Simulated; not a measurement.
# BNH (doublet): the correlation ladder at distance B1–N2 = 1.442 Å, 6-31G

Aim: climb from Hartree-Fock through coupled cluster and multireference methods for BNH (doublet) at one geometry and basis, and see what each rung misses.

The runs use an electronic-structure code, Gaussian basis; 6-31G, core rule «outside noble gas», up to 2 orbitals frozen.

Plan: UHF; CCSD(T) on ROHF; CCSD(T) on UHF; BCCD(T) on ROHF; CISD; CCSDT(Q) on ROHF; CCSDT(Q) on UHF; CISDTQ; CCSDTQ on ROHF; CASSCF and MRCISD+Q, 3 electrons in 3 orbitals; CASSCF and NEVPT2, 3 electrons in 3 orbitals; CASSCF and MRCISD+Q, 9 electrons in 9 orbitals; CASSCF and NEVPT2, 9 electrons in 9 orbitals; Full CI; Full CI in the symmetry of the determinant.

21 further runs of the same task are left out: 2 for a known fault of the program, 13 that didn't finish, 6 set aside as unsound or not needed.

### 1 What is computed

The geometry derives from a PBE0/def2-TZVP stationary point (not a proven minimum). One bond is set to the value named and the two fragments are kept rigid.

3 atoms, charge 0, spin multiplicity 2.

Atoms are counted from 1 here; the program's logs count them from 0.

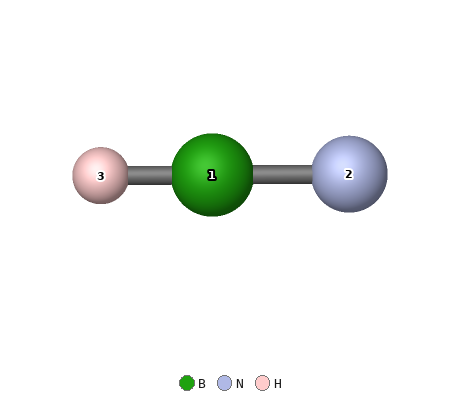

The structure; boron green, nitrogen light blue, hydrogen pink; atoms are numbered from 1 in the order of the file.

In the tables R marks a restricted open-shell determinant and U an unrestricted one; 'pair' is the active space of 3 electrons in 3 orbitals; 'valence' is the active space of 9 electrons in 9 orbitals; energies count from the table's Hartree-Fock row.

### 2 UHF

in.yaml reads:

```yaml
crystal:
  periodic: [false, false, false]
  atoms:
    - {symbol: B, position_ang: [0.000000, 0.000000, 0.089369]}
    - {symbol: N, position_ang: [0.000000, 0.000000, -1.352631]}
    - {symbol: H, position_ang: [0.000000, 0.000000, 1.263261]}
basis:
  gaussian: {orbitals: 6-31G}
magnetization: {spin_polarized: true, initial_magnetization: 1}
hamiltonian: {xc: hf}
output: {orbitals: {seedname: orbitals}}
```

Launch:

```sh
dft run in.yaml --threads 1 --pin off --events-out ev --progress --plain --max-ram 2393MiB
```

Log:

```text
Functional definition: HF
  name "HF"
  cite "Fock, Z. Phys. 61, 126 (1930) doi:10.1007/BF01340294"
  parent pbe
  exchange = exact_x
  correlation = 0
290 factors; integrals over basis functions are off by at most 2.2e-4 eV
mean field evaluation 1: about -2163.4528 eV, gradient 1.7e1 eV
mean field evaluation 2: about -2163.4548 eV, gradient 1.7e1 eV
mean field evaluation 4: about -2165.3660 eV, gradient 1.5e0 eV
mean field evaluation 8: about -2165.4409 eV, gradient 6.2e-1 eV
mean field evaluation 16: about -2165.6134 eV, gradient 4.2e-4 eV
mean field evaluation 32: about -2154.0910 eV, gradient 1.6e1 eV
mean field evaluation 64: about -2165.4442 eV, gradient 6.2e-1 eV
mean field -2165.61343223 eV, -79.5848257290 hartree, gradient 7.8e-6 eV, S^2 1.127612; 1 other end points of the search recorded, 0 dependent functions left out
reference -2165.61343223 eV, -79.5848257290 hartree; 7, 6 occupied and 13, 14 virtual orbitals, 290 factors
Total energy: -2165.61343223 eV, -79.5848257290 hartree
```

Wall time 0.12 s (1 thread of Arm Neoverse V2, shared host).

From the report: ⟨S²⟩ of the determinant 1.128 (pure doublet: 0.75).

### 3 CCSD(T) on ROHF

Changes to in.yaml since step 2:

```diff
@@ -8,4 +8,4 @@
   gaussian: {orbitals: 6-31G}
-magnetization: {spin_polarized: true, initial_magnetization: 1}
-hamiltonian: {xc: hf}
-output: {orbitals: {seedname: orbitals}}
+magnetization: {spin_polarized: false, initial_magnetization: 1}
+correlation: {method: ccsd_t, electrons: outside_noble_gas}
+output: {forces: true}
```

Same command.

Log, cut to the lines that bear on the results:

```text
Functional definition: HF
  name "HF"
  cite "Fock, Z. Phys. 61, 126 (1930) doi:10.1007/BF01340294"
  parent pbe
[...]
290 factors; integrals over basis functions are off by at most 2.2e-4 eV
[...]
mean field -2165.36599915 eV, -79.5757327312 hartree, gradient 3.2e-6 eV, S^2 0.750000; 4 other end points of the search recorded, 0 dependent functions left out
[...]
determinant -2165.36599915 eV, -79.5757327312 hartree, with singles and doubles -2169.88471812 eV, -79.7417925902 hartree
determinant -2163.57473843 eV, -79.5099051137 hartree, with singles and doubles -2168.68067649 eV, -79.6975448763 hartree
2 core orbitals not correlated: weight in the atoms' cores, before any rotation towards them, 1.000 or more for the frozen orbitals, at most 0.000 for the correlated occupied ones
reference -2165.36599915 eV, -79.5757327312 hartree; 5, 4 occupied and 13, 14 virtual orbitals, 290 factors
second order -4.07559096 eV of doubles, -0.01208329 eV of singles
cycle   1  -4.51946321 eV  change   -7.4e-4 eV  update   1.8e-3
[...]
cycle  11  -4.52135915 eV  change   -7.2e-7 eV  update   5.4e-7
perturbative correction -0.17498520 eV, -0.0064305873 hartree
[...]
Total energy: -2170.06234350 eV, -79.7483202027 hartree
Atom 0 at     0.000000     0.000000     0.089369 Å, force    -0.000000    -0.000000    -4.011537 eV/Å
Atom 1 at     0.000000     0.000000    -1.352631 Å, force     0.000000     0.000000     3.734553 eV/Å
Atom 2 at     0.000000     0.000000     1.263261 Å, force    -0.000000    -0.000000     0.276984 eV/Å
Dipole moment:    -0.000000    -0.000000     0.553719 e Å
```

Wall time 0.66 s (1 thread of Arm Neoverse V2, shared host).

From the report: correlation -4.6963 eV; T1 0.032; largest double amplitude 0.14.

### 4 CCSD(T) on UHF

Changes to in.yaml since step 3:

```diff
@@ -8,3 +8,3 @@
   gaussian: {orbitals: 6-31G}
-magnetization: {spin_polarized: false, initial_magnetization: 1}
+magnetization: {spin_polarized: true, initial_magnetization: 1}
 correlation: {method: ccsd_t, electrons: outside_noble_gas}
```

Launched as before.

Log, cut to the lines that bear on the results:

```text
Functional definition: HF
  name "HF"
  cite "Fock, Z. Phys. 61, 126 (1930) doi:10.1007/BF01340294"
  parent pbe
[...]
290 factors; integrals over basis functions are off by at most 2.2e-4 eV
[...]
mean field -2165.61343223 eV, -79.5848257290 hartree, gradient 2.6e-6 eV, S^2 1.127612; 10 other end points of the search recorded, 0 dependent functions left out
determinant -2165.61343223 eV, -79.5848257290 hartree, with singles and doubles -2169.89750662 eV, -79.7422625591 hartree
determinant -2164.10039740 eV, -79.5292227246 hartree, with singles and doubles -2168.67316924 eV, -79.6972689902 hartree
determinant -2162.14317256 eV, -79.4572960383 hartree, with singles and doubles -2165.13923991 eV, -79.5673994828 hartree
2 core orbitals not correlated: weight in the atoms' cores, before any rotation towards them, 1.000 or more for the frozen orbitals, at most 0.000 for the correlated occupied ones
reference -2165.61343223 eV, -79.5848257290 hartree; 5, 4 occupied and 13, 14 virtual orbitals, 290 factors
second order -3.21959284 eV of doubles, -0.00000000 eV of singles
cycle   1  -4.28674002 eV  change   -2.7e-3 eV  update   4.0e-3
[...]
cycle  12  -4.29667322 eV  change   -1.8e-6 eV  update   5.4e-7
perturbative correction -0.13503306 eV, -0.0049623736 hartree
[...]
Total energy: -2170.04513851 eV, -79.7476879309 hartree
Atom 0 at     0.000000     0.000000     0.089369 Å, force    -0.000000    -0.000000    -4.123227 eV/Å
Atom 1 at     0.000000     0.000000    -1.352631 Å, force    -0.000000     0.000000     3.855849 eV/Å
Atom 2 at     0.000000     0.000000     1.263261 Å, force    -0.000000    -0.000000     0.267378 eV/Å
Dipole moment:    -0.000000     0.000000     0.553190 e Å
```

Run time: 0.99 s. Hardware: 1 thread of Arm Neoverse V2, shared host.

From the report: ⟨S²⟩ of the determinant 1.128 (pure doublet: 0.75); correlation -4.4317 eV; T1 0.083; largest double amplitude 0.17.

### 5 BCCD(T) on ROHF

Changes to in.yaml since step 4:

```diff
@@ -8,4 +8,3 @@
   gaussian: {orbitals: 6-31G}
-magnetization: {spin_polarized: true, initial_magnetization: 1}
-correlation: {method: ccsd_t, electrons: outside_noble_gas}
-output: {forces: true}
+magnetization: {spin_polarized: false, initial_magnetization: 1}
+correlation: {method: bccd_t, electrons: outside_noble_gas}
```

Same command.

Log, cut to the lines that bear on the results:

```text
Functional definition: HF
  name "HF"
  cite "Fock, Z. Phys. 61, 126 (1930) doi:10.1007/BF01340294"
  parent pbe
[...]
290 factors; integrals over basis functions are off by at most 2.2e-4 eV
[...]
mean field -2165.36599915 eV, -79.5757327312 hartree, gradient 3.2e-6 eV, S^2 0.750000; 4 other end points of the search recorded, 0 dependent functions left out
[...]
determinant -2165.36599915 eV, -79.5757327312 hartree, with singles and doubles -2169.88471812 eV, -79.7417925902 hartree
determinant -2163.57473843 eV, -79.5099051137 hartree, with singles and doubles -2168.68067649 eV, -79.6975448763 hartree
2 core orbitals not correlated: weight in the atoms' cores, before any rotation towards them, 1.000 or more for the frozen orbitals, at most 0.000 for the correlated occupied ones
reference -2165.36599915 eV, -79.5757327312 hartree; 5, 4 occupied and 13, 14 virtual orbitals, 290 factors
second order -4.07559096 eV of doubles, -0.01208329 eV of singles
cycle   1  -4.48247614 eV  change    3.6e-2 eV  update   2.8e-2
[...]
cycle  11  -4.48336185 eV  change   -3.8e-6 eV  update   5.9e-6
perturbative correction -0.20539613 eV, -0.0075481685 hartree
Total energy: -2170.05475713 eV, -79.7480414086 hartree
```

Wall time 0.63 s (1 thread of Arm Neoverse V2, shared host).

From the report: correlation -4.6888 eV; largest double amplitude 0.14.

### 6 CISD

Changes to in.yaml since step 5:

```diff
@@ -9,2 +9,2 @@
 magnetization: {spin_polarized: false, initial_magnetization: 1}
-correlation: {method: bccd_t, electrons: outside_noble_gas}
+correlation: {active_space: {ras: {orbitals: [4, 1, 13], electrons: 9, max_holes: 2, max_particles: 2}, fixed_orbitals: true}}
```

The command is unchanged.

Log:

```text
Functional definition: HF
  name "HF"
  cite "Fock, Z. Phys. 61, 126 (1930) doi:10.1007/BF01340294"
  parent pbe
  exchange = exact_x
  correlation = 0
290 factors; integrals over basis functions are off by at most 2.2e-4 eV
mean field evaluation 1: about -2163.5184 eV, gradient 2.3e1 eV
mean field evaluation 2: about -2163.5203 eV, gradient 2.3e1 eV
mean field evaluation 4: about -2165.2875 eV, gradient 2.6e0 eV
mean field evaluation 8: about -2165.3656 eV, gradient 1.3e-1 eV
mean field evaluation 16: about -2165.3660 eV, gradient 1.5e-2 eV
mean field evaluation 32: about -2165.1318 eV, gradient 6.9e0 eV
mean field -2165.36599915 eV, -79.5757327312 hartree, gradient 3.2e-6 eV, S^2 0.750000; 4 other end points of the search recorded, 0 dependent functions left out
reference -2165.36599915 eV, -79.5757327312 hartree; 7, 6 occupied and 13, 14 virtual orbitals, 290 factors
state -2169.61918318 eV, -79.7320343613 hartree
Total energy: -2169.61918318 eV, -79.7320343613 hartree
```

It took 0.48 s on 1 thread of Arm Neoverse V2, shared host.

From the report: 2,264 determinants.

### 7 CCSDT(Q) on ROHF

Changes to in.yaml since step 6:

```diff
@@ -9,2 +9,2 @@
 magnetization: {spin_polarized: false, initial_magnetization: 1}
-correlation: {active_space: {ras: {orbitals: [4, 1, 13], electrons: 9, max_holes: 2, max_particles: 2}, fixed_orbitals: true}}
+correlation: {method: ccsdt_q, electrons: outside_noble_gas}
```

Same command.

Log, cut to the lines that bear on the results:

```text
Functional definition: HF
  name "HF"
  cite "Fock, Z. Phys. 61, 126 (1930) doi:10.1007/BF01340294"
  parent pbe
[...]
448 factors; integrals over basis functions are off by at most 9.9e-8 eV
[...]
mean field -2165.36605081 eV, -79.5757346295 hartree, gradient 3.2e-6 eV, S^2 0.750000; 4 other end points of the search recorded, 0 dependent functions left out
[...]
determinant -2165.36605081 eV, -79.5757346295 hartree, with singles and doubles -2169.88476848 eV, -79.7417944409 hartree
determinant -2163.57480711 eV, -79.5099076374 hartree, with singles and doubles -2168.68074011 eV, -79.6975472144 hartree
2 core orbitals not correlated: weight in the atoms' cores, before any rotation towards them, 1.000 or more for the frozen orbitals, at most 0.000 for the correlated occupied ones
reference -2165.36605081 eV, -79.5757346295 hartree; 5, 4 occupied and 13, 14 virtual orbitals, 448 factors
second order -4.07562035 eV of doubles, -0.01208296 eV of singles
cycle   1  -4.17307866 eV  change   -8.5e-2 eV  update   1.1e-1
[...]
cycle  19  -4.72610674 eV  change    3.4e-7 eV  update   6.2e-7
perturbative correction -0.01667161 eV, -0.0006126705 hartree
Total energy: -2170.10882916 eV, -79.7500285192 hartree
```

It took 3 s on 1 thread of Arm Neoverse V2, shared host.

From the report: correlation -4.7428 eV; T1 0.029; largest double amplitude 0.16.

### 8 CCSDT(Q) on UHF

Changes to in.yaml since step 7:

```diff
@@ -8,3 +8,3 @@
   gaussian: {orbitals: 6-31G}
-magnetization: {spin_polarized: false, initial_magnetization: 1}
+magnetization: {spin_polarized: true, initial_magnetization: 1}
 correlation: {method: ccsdt_q, electrons: outside_noble_gas}
```

Same command.

Log, cut to the lines that bear on the results:

```text
Functional definition: HF
  name "HF"
  cite "Fock, Z. Phys. 61, 126 (1930) doi:10.1007/BF01340294"
  parent pbe
[...]
448 factors; integrals over basis functions are off by at most 9.9e-8 eV
[...]
mean field -2165.61347340 eV, -79.5848272417 hartree, gradient 2.6e-6 eV, S^2 1.127605; 10 other end points of the search recorded, 0 dependent functions left out
determinant -2165.61347340 eV, -79.5848272417 hartree, with singles and doubles -2169.89755872 eV, -79.7422644734 hartree
determinant -2164.10045730 eV, -79.5292249258 hartree, with singles and doubles -2168.67323530 eV, -79.6972714179 hartree
determinant -2162.14321080 eV, -79.4572974436 hartree, with singles and doubles -2165.13929610 eV, -79.5674015477 hartree
2 core orbitals not correlated: weight in the atoms' cores, before any rotation towards them, 1.000 or more for the frozen orbitals, at most 0.000 for the correlated occupied ones
reference -2165.61347340 eV, -79.5848272417 hartree; 5, 4 occupied and 13, 14 virtual orbitals, 448 factors
second order -3.21962973 eV of doubles, -0.00000000 eV of singles
cycle   1  -3.53514715 eV  change   -3.2e-1 eV  update   1.0e-1
[...]
cycle  22  -4.48058861 eV  change   -3.3e-7 eV  update   2.7e-7
perturbative correction -0.02212239 eV, -0.0008129828 hartree
Total energy: -2170.11618440 eV, -79.7502988190 hartree
```

It took 3.2 s on 1 thread of Arm Neoverse V2, shared host.

From the report: ⟨S²⟩ of the determinant 1.128 (pure doublet: 0.75); correlation -4.5027 eV; T1 0.087; largest double amplitude 0.18.

### 9 CISDTQ

Changes to in.yaml since step 8:

```diff
@@ -8,3 +8,3 @@
   gaussian: {orbitals: 6-31G}
-magnetization: {spin_polarized: true, initial_magnetization: 1}
-correlation: {method: ccsdt_q, electrons: outside_noble_gas}
+magnetization: {spin_polarized: false, initial_magnetization: 1}
+correlation: {active_space: {ras: {orbitals: [4, 1, 13], electrons: 9, max_holes: 4, max_particles: 4}, fixed_orbitals: true}}
```

Launched as before.

Log:

```text
Functional definition: HF
  name "HF"
  cite "Fock, Z. Phys. 61, 126 (1930) doi:10.1007/BF01340294"
  parent pbe
  exchange = exact_x
  correlation = 0
290 factors; integrals over basis functions are off by at most 2.2e-4 eV
mean field evaluation 1: about -2163.5184 eV, gradient 2.3e1 eV
mean field evaluation 2: about -2163.5203 eV, gradient 2.3e1 eV
mean field evaluation 4: about -2165.2875 eV, gradient 2.6e0 eV
mean field evaluation 8: about -2165.3656 eV, gradient 1.3e-1 eV
mean field evaluation 16: about -2165.3660 eV, gradient 1.5e-2 eV
mean field evaluation 32: about -2165.1318 eV, gradient 6.9e0 eV
mean field -2165.36599915 eV, -79.5757327312 hartree, gradient 3.2e-6 eV, S^2 0.750000; 4 other end points of the search recorded, 0 dependent functions left out
reference -2165.36599915 eV, -79.5757327312 hartree; 7, 6 occupied and 13, 14 virtual orbitals, 290 factors
state -2170.08520779 eV, -79.7491604497 hartree
Total energy: -2170.08520779 eV, -79.7491604497 hartree
```

Wall time 5.5 s (1 thread of Arm Neoverse V2, shared host).

From the report: 257,642 determinants.

### 10 CCSDTQ on ROHF

Changes to in.yaml since step 9:

```diff
@@ -9,2 +9,2 @@
 magnetization: {spin_polarized: false, initial_magnetization: 1}
-correlation: {active_space: {ras: {orbitals: [4, 1, 13], electrons: 9, max_holes: 4, max_particles: 4}, fixed_orbitals: true}}
+correlation: {method: ccsdtq, electrons: outside_noble_gas}
```

The command is unchanged.

Log, cut to the lines that bear on the results:

```text
Functional definition: HF
  name "HF"
  cite "Fock, Z. Phys. 61, 126 (1930) doi:10.1007/BF01340294"
  parent pbe
[...]
448 factors; integrals over basis functions are off by at most 9.9e-8 eV
[...]
mean field -2165.36605081 eV, -79.5757346295 hartree, gradient 3.2e-6 eV, S^2 0.750000; 4 other end points of the search recorded, 0 dependent functions left out
[...]
determinant -2165.36605081 eV, -79.5757346295 hartree, with singles and doubles -2169.88476848 eV, -79.7417944409 hartree
determinant -2163.57480711 eV, -79.5099076374 hartree, with singles and doubles -2168.68074011 eV, -79.6975472144 hartree
2 core orbitals not correlated: weight in the atoms' cores, before any rotation towards them, 1.000 or more for the frozen orbitals, at most 0.000 for the correlated occupied ones
reference -2165.36605081 eV, -79.5757346295 hartree; 5, 4 occupied and 13, 14 virtual orbitals, 448 factors
second order -4.07562035 eV of doubles, -0.01208296 eV of singles
cycle   1  -4.17307866 eV  change   -8.5e-2 eV  update   1.1e-1
[...]
cycle  21  -4.74274622 eV  change   -2.8e-8 eV  update   5.4e-7
Total energy: -2170.10879704 eV, -79.7500273385 hartree
```

Run time: 31 s. Hardware: 1 thread of Arm Neoverse V2, shared host; peak memory 0.31 GiB.

From the report: correlation -4.7427 eV; T1 0.028; largest double amplitude 0.16.

### 11 CASSCF and MRCISD+Q, 3 electrons in 3 orbitals

Changes to in.yaml since step 10:

```diff
@@ -9,2 +9,2 @@
 magnetization: {spin_polarized: false, initial_magnetization: 1}
-correlation: {method: ccsdtq, electrons: outside_noble_gas}
+correlation: {method: fic_mrcisd_q, electrons: outside_noble_gas, active_space: {window: {electrons: 3, orbitals: 3}}}
```

Same command.

Log, cut to the lines that bear on the results:

```text
Functional definition: HF
  name "HF"
  cite "Fock, Z. Phys. 61, 126 (1930) doi:10.1007/BF01340294"
  parent pbe
[...]
290 factors; integrals over basis functions are off by at most 2.2e-4 eV
[...]
mean field -2165.36599915 eV, -79.5757327312 hartree, gradient 3.2e-6 eV, S^2 0.750000; 4 other end points of the search recorded, 0 dependent functions left out
reference -2165.36599915 eV, -79.5757327312 hartree; 7, 6 occupied and 13, 14 virtual orbitals, 290 factors
state -2166.33047522 eV, -79.6111765727 hartree
contracted CI cycle   1: correlation 0.00000000 eV, 0.0000000000 hartree, residual 1.45e1 eV
contracted CI cycle   2: correlation -3.21224655 eV, -0.1180478832 hartree, residual 3.07e0 eV
contracted CI cycle   3: correlation -3.39758557 eV, -0.1248589666 hartree, residual 8.83e-1 eV
contracted CI cycle   4: correlation -3.41574145 eV, -0.1255261830 hartree, residual 2.91e-1 eV
contracted CI cycle   5: correlation -3.41787364 eV, -0.1256045397 hartree, residual 1.12e-1 eV
contracted CI cycle   6: correlation -3.41814708 eV, -0.1256145882 hartree, residual 3.87e-2 eV
contracted CI cycle   7: correlation -3.41817822 eV, -0.1256157328 hartree, residual 1.09e-2 eV
contracted CI cycle   8: correlation -3.41818093 eV, -0.1256158322 hartree, residual 3.45e-3 eV
contracted CI cycle   9: correlation -3.41818120 eV, -0.1256158420 hartree, residual 1.22e-3 eV
contracted CI cycle  10: correlation -3.41818123 eV, -0.1256158432 hartree, residual 3.94e-4 eV
state -2166.33047522 eV, -79.6111765727 hartree; corrected -2170.00752547 eV, -79.7463056772 hartree
Total energy: -2170.00752547 eV, -79.7463056772 hartree
```

Wall time 0.27 s (1 thread of Arm Neoverse V2, shared host).

From the report: 5 determinants; active occupations 1.88, 1.00, 0.12.

### 12 CASSCF and NEVPT2, 3 electrons in 3 orbitals

Changes to in.yaml since step 11:

```diff
@@ -9,2 +9,2 @@
 magnetization: {spin_polarized: false, initial_magnetization: 1}
-correlation: {method: fic_mrcisd_q, electrons: outside_noble_gas, active_space: {window: {electrons: 3, orbitals: 3}}}
+correlation: {method: sc_nevpt2, electrons: outside_noble_gas, active_space: {window: {electrons: 3, orbitals: 3}}}
```

Same command.

Log:

```text
Functional definition: HF
  name "HF"
  cite "Fock, Z. Phys. 61, 126 (1930) doi:10.1007/BF01340294"
  parent pbe
  exchange = exact_x
  correlation = 0
290 factors; integrals over basis functions are off by at most 2.2e-4 eV
mean field evaluation 1: about -2163.5184 eV, gradient 2.3e1 eV
mean field evaluation 2: about -2163.5203 eV, gradient 2.3e1 eV
mean field evaluation 4: about -2165.2875 eV, gradient 2.6e0 eV
mean field evaluation 8: about -2165.3656 eV, gradient 1.3e-1 eV
mean field evaluation 16: about -2165.3660 eV, gradient 1.5e-2 eV
mean field evaluation 32: about -2165.1318 eV, gradient 6.9e0 eV
mean field -2165.36599915 eV, -79.5757327312 hartree, gradient 3.2e-6 eV, S^2 0.750000; 4 other end points of the search recorded, 0 dependent functions left out
reference -2165.36599915 eV, -79.5757327312 hartree; 7, 6 occupied and 13, 14 virtual orbitals, 290 factors
state -2166.33047522 eV, -79.6111765727 hartree
state -2166.33047522 eV, -79.6111765727 hartree; corrected -2169.41248783 eV, -79.7244384472 hartree
Total energy: -2169.41248783 eV, -79.7244384472 hartree
```

It took 0.18 s on 1 thread of Arm Neoverse V2, shared host.

From the report: 5 determinants; active occupations 1.88, 1.00, 0.12.

[end of part 1 of 2]
